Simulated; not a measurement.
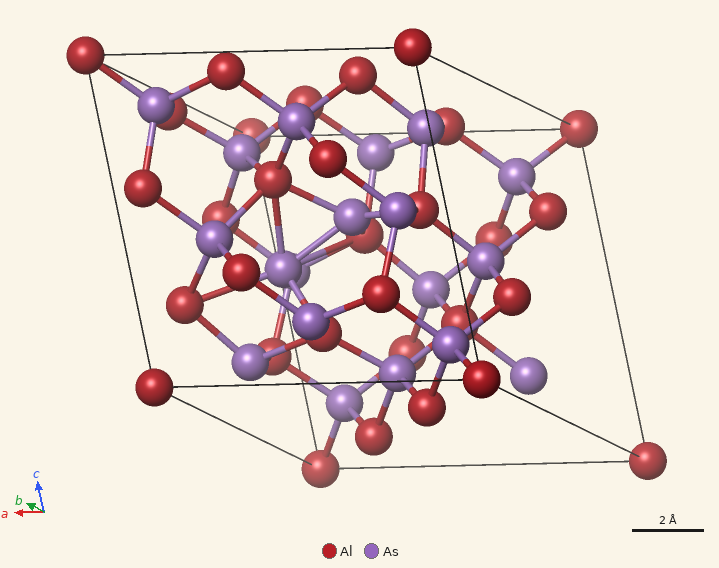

Shown here is a ball-and-stick view of the crystal, taken from a general direction. The lines enclose the simulation cell; boundary atoms appear with their images.

Summary of the structure:

- The stoichiometry is Al18As19.
- There is no symmetry operation other than the lattice translations (P1).
- One cell contains 18 Al, 19 As, 37 atoms in all.

The structure comes from a structure listed in the Materials Project, repeated into a supercell with a point defect put in. The atoms were relaxed in a fixed cell with the program, DFT PBE, scalar-relativistic, plane waves, PAW.

The PBE relaxation behind this took 9.8 min of wall time on 4 threads of Intel Xeon Platinum 8259CL (Skylake/Cascade Lake). Shared host; development build.
